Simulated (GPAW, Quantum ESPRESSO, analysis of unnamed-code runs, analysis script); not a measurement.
# H_i in AlH3 (R-3c): levels and formation energies (Quantum ESPRESSO)

At which Fermi levels does H_i in AlH3 (R-3c) change its charge? Model: a cell of 64 host atoms with 1 H put in.

Main program and level: Quantum ESPRESSO 7.5; Quantum ESPRESSO plane-wave DFT, PBEsol, GBRV 1.5 PBEsol potentials.

## (1) The starting structure

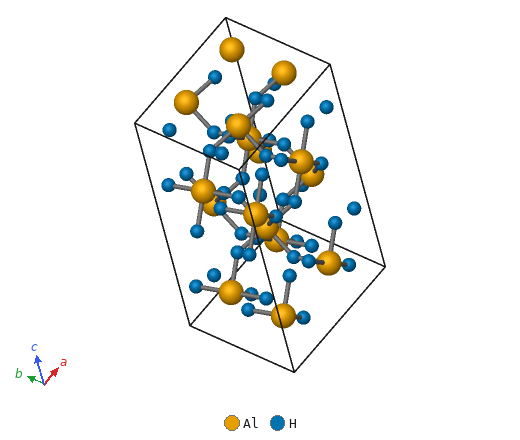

The cell as given, slightly off an axis (aluminium orange, hydrogen blue). Bonds to atoms that aren't drawn are left out.

The cell holds 65 atoms: 16 Al and 49 H. Cell: a = 9.315 Å, b = 9.315 Å, c = 9.315 Å, α = 55.6°, β = 55.6°, γ = 55.6°. It derives from AlH3 (space group R-3c). Nearest the centre at fractional (0.091, 0.091, 0.091): H65 at 0.00 Å, H22 at 1.71 Å, H15 at 1.71 Å, H37 at 1.71 Å, H16 at 1.83 Å, H19 at 1.83 Å, H36 at 1.83 Å, Al2 at 2.13 Å.

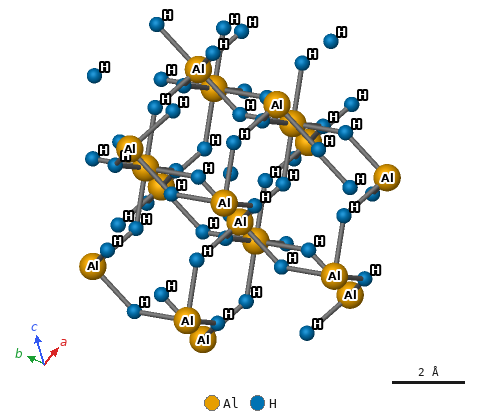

The atoms within 5 Å of the centre. Bonds to atoms that aren't drawn are left out.

As a file:

```xyz
65
Lattice="4.3441 2.5081 7.8486 -4.3441 2.5081 7.8486 0.0000 -5.0161 7.8486" Properties=species:S:1:pos:R:3 pbc="T T T"
Al    0.0000    0.0000    5.8865
Al    0.0000    0.0000    0.0000
H    -0.7544    1.2013    4.9054
H     1.4176    0.0527    4.9054
H     0.6631    1.2540    6.8675
H    -1.4176   -0.0527    6.8675
H     0.7544   -1.2013    6.8675
H    -0.6631   -1.2540    4.9054
Al    0.0000   -2.5081    9.8108
Al    0.0000   -2.5081    3.9243
H    -0.7544   -1.3067    8.8297
H     1.4176   -2.4553    8.8297
H     0.6631   -1.2540   10.7918
H    -1.4176   -2.5608   10.7918
H     0.7544   -3.7094   10.7918
H    -0.6631   -3.7621    8.8297
Al   -2.1720    1.2540    9.8108
Al   -2.1720    1.2540    3.9243
H    -2.9265    2.4553    8.8297
H    -0.7544    1.3067    8.8297
H    -1.5089    2.5081   10.7918
H    -3.5896    1.2013   10.7918
H    -1.4176    0.0527   10.7918
H    -2.8352    0.0000    8.8297
Al   -2.1720   -1.2540   13.7351
Al   -2.1720   -1.2540    7.8486
H    -2.9265   -0.0527   12.7540
H    -0.7544   -1.2013   12.7540
H    -1.5089    0.0000   14.7161
H    -3.5896   -1.3067   14.7161
H    -1.4176   -2.4553   14.7161
H    -2.8352   -2.5081   12.7540
Al    2.1720    1.2540    9.8108
Al    2.1720    1.2540    3.9243
H     1.4176    2.4553    8.8297
H     3.5896    1.3067    8.8297
H     2.8352    2.5081   10.7918
H     0.7544    1.2013   10.7918
H     2.9265    0.0527   10.7918
H     1.5089    0.0000    8.8297
Al    2.1720   -1.2540   13.7351
Al    2.1720   -1.2540    7.8486
H     1.4176   -0.0527   12.7540
H     3.5896   -1.2013   12.7540
H     2.8352    0.0000   14.7161
H     0.7544   -1.3067   14.7161
H     2.9265   -2.4553   14.7161
H     1.5089   -2.5081   12.7540
Al    0.0000    2.5081   13.7351
Al    0.0000    2.5081    7.8486
H    -0.7544    3.7094   12.7540
H     1.4176    2.5608   12.7540
H     0.6631    3.7621   14.7161
H    -1.4176    2.4553   14.7161
H     0.7544    1.3067   14.7161
H    -0.6631    1.2540   12.7540
Al    0.0000    0.0000   17.6594
Al    0.0000    0.0000   11.7729
H    -0.7544    1.2013   16.6783
H     1.4176    0.0527   16.6783
H     0.6631    1.2540   18.6404
H    -1.4176   -0.0527   18.6404
H     0.7544   -1.2013   18.6404
H    -0.6631   -1.2540   16.6783
H     0.0000    0.0000    2.1325
```

Screening for the image-charge correction: ε∞ = (5.00, 5.00, 5.21) along x, y and z, ε0 = (11.75, 11.75, 14.61) along x, y and z, from a response run on this crystal (DFPT, PBEsol, ph.x of Quantum ESPRESSO) at that run's own cell.

The cell's shortest repeat is 8.7 Å.

## (2) Quantum ESPRESSO: the charge states

Each charge needs its own total energy at its own relaxed structure. The first state starts from small random displacements of the atoms near the defect, and the others from the structure of a charge already relaxed. A uniform background keeps charged cells neutral.

Method: Quantum ESPRESSO plane-wave DFT, PBEsol, GBRV 1.5 PBEsol potentials. One state in full; the table below says how the others differ.

pw.in reads:

```
&CONTROL
  calculation = 'relax'
  prefix = 'pwscf'
  outdir = './tmp'
  pseudo_dir = './pseudo'
  tprnfor = .true.
  disk_io = 'low'
  nstep = 70
  forc_conv_thr = 0.00097
  etot_conv_thr = 0.0001
/
&SYSTEM
  ibrav = 0
  nat = 65
  ntyp = 2
  ecutwfc = 40
  ecutrho = 324
  nbnd = 53
  occupations = 'fixed'
  tot_charge = -1
  nosym = .true.
/
&ELECTRONS
  conv_thr = 6d-08
  electron_maxstep = 100
  mixing_beta = 0.5
/
&IONS
  ion_dynamics = 'bfgs'
/
ATOMIC_SPECIES
Al    26.9815 al_pbesol_v1.uspp.F.UPF
H      1.0080 h_pbesol_v1.4.uspp.F.UPF
CELL_PARAMETERS angstrom
   4.3440843242    2.5080583060    7.8486105122
  -4.3440843242    2.5080583060    7.8486105122
   0.0000000000   -5.0161164122    7.8486105112
ATOMIC_POSITIONS crystal
Al     0.2500000000    0.2500000000    0.2500000000
Al    -0.0069037832    0.0017237752    0.0033667305
[... 6 atom lines left out ...]
Al     0.2524054580    0.2534485789    0.7502563969
[... 5 atom lines left out ...]
H      0.2934526002    0.1241747419    0.9575155200
H      0.0524100763    0.2054468931    0.8701323035
Al     0.2538122350    0.7518672790    0.2431789570
[... 1 atom line left out ...]
H      0.1973553466    0.8739590277    0.0554163648
[... 1 atom line left out ...]
H      0.4454011032    0.8026608883    0.1237095251
H      0.1231561100    0.9457835720    0.3035868352
[... 10 atom lines left out ...]
Al     0.7539252273    0.2539607483    0.2454858483
[... 2 atom lines left out ...]
H      0.8777311998    0.0486953194    0.2046403908
H      0.9556928256    0.3021655255    0.1203601938
[... 27 atom lines left out ...]
H      0.0843735391    0.0898340358    0.0941592743
K_POINTS crystal
1
0.25 0.25 0.25 1.0
```

pp_potential.in reads:

```
&INPUTPP
  prefix = 'pwscf'
  outdir = './tmp'
  filplot = 'potential.dat'
  plot_num = 11
/
&PLOT
  nfile = 1
  filepp(1) = 'potential.dat'
  iflag = 3
  output_format = 6
  fileout = 'potential.cube'
/
```

Started as:

```console
$ OMP_NUM_THREADS=1 mpirun -n 4 pw.x -in pw.in > pw.out
$ OMP_NUM_THREADS=1 mpirun -n 4 pp.x -in pp_potential.in > pp_potential.out
```

The program printed:

```text
[shortened: banners, details of potentials and solvers, and blank lines are left out]
     bravais-lattice index     =            0
     lattice parameter (alat)  =      17.6021  a.u.
     unit-cell volume          =    3462.3941 (a.u.)^3
     number of atoms/cell      =           65
     number of atomic types    =            2
     number of electrons       =        98.00
     number of Kohn-Sham states=           53
     kinetic-energy cutoff     =      40.0000  Ry
     charge density cutoff     =     324.0000  Ry
     scf convergence threshold =      6.0E-08
     mixing beta               =       0.5000
     number of iterations used =            8  plain     mixing
     energy convergence thresh.=      1.0E-04
     force convergence thresh. =      9.7E-04
     Exchange-correlation= SLA  PW   PSX  PSC
                           (   1   4  10   8   0   0   0)
     nstep                     =           70
     crystal axes: (cart. coord. in units of alat)
               a(1) = (   0.466373   0.269260   0.842612 )
               a(2) = (  -0.466373   0.269260   0.842612 )
               a(3) = (   0.000000  -0.538521   0.842612 )
     PseudoPot. # 1 for Al read from file:
     al_pbesol_v1.uspp.F.UPF
     Pseudo is Ultrasoft + core correction, Zval =  3.0
[...]
PseudoPot. # 2 for H  read from file:
     h_pbesol_v1.4.uspp.F.UPF
     Pseudo is Ultrasoft, Zval =  1.0
     atomic species   valence    mass     pseudopotential
     Al                3.00    26.98150     Al( 1.00)
     H                 1.00     1.00800     H ( 1.00)
     No symmetry found
     site n.     atom                  positions (alat units)
[...]
Total force =     0.004448     Total SCF correction =     0.000011
[...]
number of scf cycles    =  65
     number of bfgs steps    =  64
     energy             old  =    -162.4733189295 Ry
     energy             new  =    -162.4733631796 Ry
     CASE: energy            _new < energy            _old
     new trust radius        =       0.0056743613 bohr
[...]
ATOMIC_POSITIONS (crystal)
Al               0.2507218552        0.2523219457        0.2483081196
[...]
Self-consistent Calculation
     iteration #  1     ecut=    40.00 Ry     beta= 0.50
     total energy              =    -162.47339550 Ry
     estimated scf accuracy    <       0.00001718 Ry
     iteration #  2     ecut=    40.00 Ry     beta= 0.50
[...]
total energy              =    -162.47339630 Ry
     estimated scf accuracy    <          1.6E-09 Ry
     iteration #  6     ecut=    40.00 Ry     beta= 0.50
[...]
k = 0.0000-0.0000 0.2967 ( 14823 PWs)   bands (ev):
    -7.4615  -6.3631  -5.4081  -5.2641  -5.2025  -5.1017  -5.0566  -5.0031
[...]
highest occupied, lowest unoccupied level (ev):     2.7568    4.5085
!    total energy              =    -162.47339630 Ry
     estimated scf accuracy    <          1.8E-10 Ry
[...]
convergence has been achieved in   6 iterations
     Forces acting on atoms (cartesian axes, Ry/au):
     atom    1 type  1   force =     0.00016145   -0.00006025   -0.00011358
[...]
Total force =     0.004012     Total SCF correction =     0.000006
[...]
bfgs converged in  66 scf cycles and  65 bfgs steps
[...]
End of BFGS Geometry Optimization
     Final energy             =    -162.4733963033 Ry
[...]
ATOMIC_POSITIONS (crystal)
Al               0.2507218552        0.2523219457        0.2483081196
[...]
JOB DONE.
```

Run time: 10 min. Hardware: 4 MPI ranks of Arm Neoverse V1, shared host; peak memory 1.1 GiB; 41 min of CPU time.

The runs, on 4 MPI ranks of Arm Neoverse V1, shared host:

| charge | moment held (μB) | k-points | occupations | outcome | force calls | largest force component (eV/Å) | time |
| --- | --- | --- | --- | --- | --- | --- | --- |
| −1 | no spin | one point at (¼, ¼, ¼) | fixed | converged | 66 | 0.023 | 10 min |
| −1 | no spin | 2×2×2 shifted by half a step | fixed | converged | 1 | 0.14 | 34 s |
| +1 | no spin | one point at (¼, ¼, ¼) | fixed | converged | 60 | 0.019 | 8.9 min |
| +1 | no spin | 2×2×2 shifted by half a step | fixed | converged | 1 | 0.046 | 30 s |
| 0 | 1 | one point at (¼, ¼, ¼) | fixed | converged | 47 | 0.023 | 15 min |
| 0 | 1 | 2×2×2 shifted by half a step | fixed | converged | 1 | 0.15 | 85 s |

## (3) Corrections and levels

A charged cell interacts with its periodic copies and the background. The energy of a point charge, screened by the host's static dielectric constant, removes the leading part. The potential at far atoms (Gaussian weight of 0.7 Å), less the host's and less the model's, gives a shift, which enters times the charge.

The host is the defect-free supercell at the same k-points; band edges come from the unit cell, dense mesh. Chemical potentials: Al (fcc) and H (H2 molecule), in the same program.

Quantum ESPRESSO, by state, in eV:

| charge | moment (μB) | energy over the host, electrons at the valence top | point-charge term | shift at far sites | its spread | correction |
| --- | --- | --- | --- | --- | --- | --- |
| −1 | 0 | -11.304 | 0.206 | 0.129 | 0.109 | 0.076 |
| +1 | 0 | -16.852 | 0.206 | -0.019 | 0.173 | 0.186 |
| 0 | 1 | -13.465 | 0.000 | 0.069 | 0.075 | 0.000 |

Potentials at atomic sites for charge −1, some of the atoms:

| atom | distance from the model charge, at the starting site (Å) | potential less the host's (eV) | point-charge model (eV) |
| --- | --- | --- | --- |
| H15 | 1.681 | 0.189 | 0.271 |
| H19 | 1.973 | 0.256 | 0.185 |
| Al17 | 2.552 | 0.011 | 0.052 |
| H21 | 3.033 | 0.035 | 0.000 |
| H35 | 3.111 | 0.122 | -0.006 |
| H3 | 3.151 | 0.105 | 0.011 |
| H47 | 3.390 | 0.147 | -0.008 |
| H61 | 3.906 | 0.024 | -0.051 |
| H59 | 4.017 | 0.067 | -0.059 |
| H40 | 4.038 | 0.386 | -0.055 |
| H52 | 4.097 | 0.053 | -0.054 |
| H44 | 4.665 | 0.089 | -0.064 |
| H43 | 4.752 | -0.005 | -0.081 |
| Al50 | 4.806 | -0.043 | -0.069 |
| H29 | 4.844 | 0.139 | -0.083 |
| H46 | 4.949 | 0.104 | -0.084 |

Levels between the charges obtained, the lowest state of each, in eV from the valence top:

| level | corrected | uncorrected |
| --- | --- | --- |
| (+1/0) | 3.200 | 3.386 |
| (0/−1) | 2.238 | 2.161 |

Limit set by the element alone; other compounds of these elements are not counted. Chemical potentials from the elements' reference states: Al 0.00 eV, H -0.05 eV. Formation energies (Al-rich), with the Fermi level at the valence top and at the conduction bottom (gap 2.31 eV):

| charge | at valence top (eV) | at conduction bottom (eV) | correction included (eV) |
| --- | --- | --- | --- |
| +1 | -1.02 | 1.29 | 0.19 |
| 0 | 2.18 | 2.18 | 0.00 |
| −1 | 4.42 | 2.11 | 0.08 |

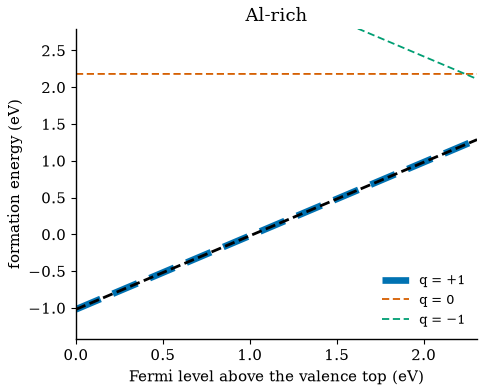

Formation energy against Fermi level; the thick line follows the lowest charge state.

Limit set by the element alone; other compounds of these elements are not counted. Chemical potentials from the elements' reference states: H 0.00 eV, Al -0.16 eV. Formation energy by charge state (H-rich; gap 2.31 eV):

| charge | at valence top (eV) | at conduction bottom (eV) | correction included (eV) |
| --- | --- | --- | --- |
| +1 | -1.07 | 1.23 | 0.19 |
| 0 | 2.13 | 2.13 | 0.00 |
| −1 | 4.36 | 2.06 | 0.08 |

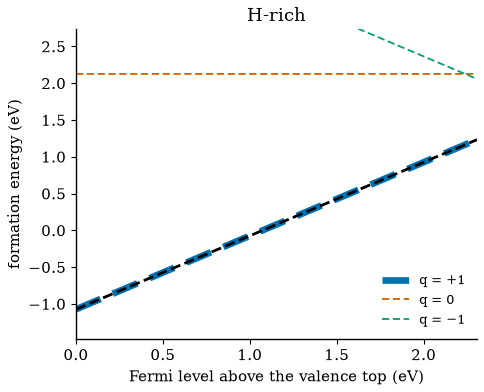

Formation energy against Fermi level; the thick line follows the lowest charge state.

## (4) Summary of results

| Property | Result |
| --- | --- |
| gap of the host | 2.31 eV |
| formation energy at charge plus 1, Fermi level at the valence top, the exchanged atoms from their elements | -1.07 eV |

In words: With Quantum ESPRESSO, H_i has no stable level inside the gap between charges −1 and +1 (the lowest state changes at (+1/−1) 2.72 eV), in a gap of 2.31 eV. The largest correction, 0.186 eV at charge +1, is 0.206 eV from the point charge and -0.019 eV from the shift. Of the steps between neighbouring charges, (+1/0) (3.20 eV) lies outside the gap. Where such a step puts a carrier into a host band, it costs more at these k-points than at the band edge (no band-filling term is applied), and its value means little; where the carrier stays bound, the too small gap or a large relaxation puts the step outside. The step into charge 0 lies higher than the step out of it, so by these energies that charge is never the lowest (negative-U order). (0/−1) stands at 2.24 eV corrected and at 2.09 eV with the shift of the neutral cell alone; the second value is within 0.25 eV of a band edge or past it. The correction assumes a bound carrier. At charge 0 the highest filled level, taken at these k-points, reaches the height of the host's conduction bottom or passes it, so a bound state there is at best a resonance with the band. The largest move off an ideal site is 0.9 Å at charge 0 and 1.3 Å at +1; each charge was relaxed from one start, so a lower structure may have been missed. The added atom ends up to 1.3 Å from its starting site, where the model charge stands; other sites weren't tried, so a charge may sit in a place that isn't its lowest. The potential shift scatters over the far sites; times the charge that is up to 0.17 eV, a measure of how far the corrections hold. At the relaxations' single k-point the defect-free supercell missed the unit cell's energy by 0.02 eV an atom, so the energies were taken again on a 2×2×2 mesh, where forces reach 0.15 eV/Å: the structures are not quite minima there. Under Al-rich conditions the lowest formation energy of the charges run is negative for Fermi levels from 0.00 to 1.02 eV. Under H-rich conditions the lowest formation energy of the charges run is negative for Fermi levels from 0.00 to 1.07 eV. The elemental reference is the H2 molecule, taken at 0 K, with no correction of the binding and no zero-point energy. Limits: periodic copies of the defect are only 8.7 Å apart; PBEsol makes the gap too small and tends to spread out bound carriers; force components of up to 0.15 eV/Å remain in a run at the final settings.

[Logs are printed without paths, hosts, clocks, repeated set-up lines and the standing remarks that a program may print on its own settings, such as how far it seeks lower states.]

[Hosts, paths, dates, database ids (printed as entryN), source tags and the programs' standing remarks are cut or masked in the printed files.]

[Where a table of states has a column of steps, it counts the stored structures, which are thinned; the runs took as many ionic steps or more.]

[For some hosts the program warned that the k-mesh of the response run may be too coarse for force constants and the static dielectric constant; such warnings are not shown here.]
